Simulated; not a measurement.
# VTeO₄: which moments are parallel?

VTeO₄ in the monoclinic space group P2₁/c. Collinear spins, PBEsol+U. Red arrows stand for moments up, blue ones for moments down; the arrows' direction in space is only a way to draw them. Other atoms are drawn small. Thin lines mark a cell that repeats in the calculation.

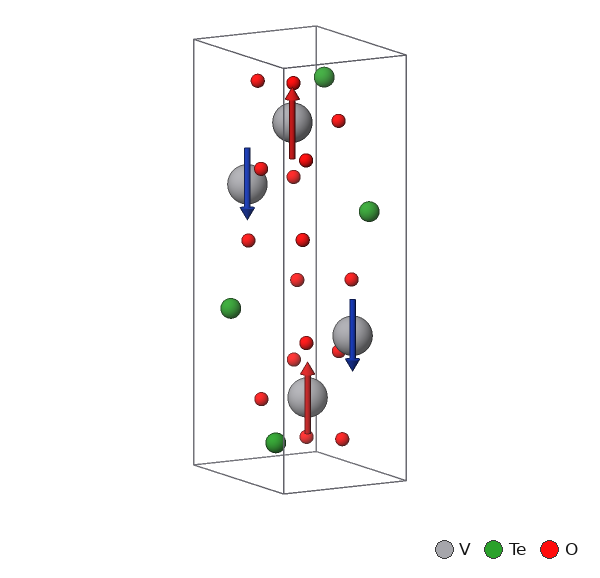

The V atoms carry 0.69 μB each, as the program attributes them to the atoms. Counted once each, as many moments point up as down, so the order is antiferromagnetic. Seen from any one V atom, both V at 3.64 Å are antiparallel; both V at 4.38 Å are parallel; the one V at 4.91 Å is parallel. Whether this order is the lowest in energy takes runs of other orders to tell.

Run time: 3 s on 1 × NVIDIA GB200 (shared by up to 2 runs) with 32 threads of Arm Neoverse V2, shared host (SCF, PBEsol+U, spin-polarised, VTeO4, 24 atoms, k-mesh 6×2×4, cutoff 420 eV).
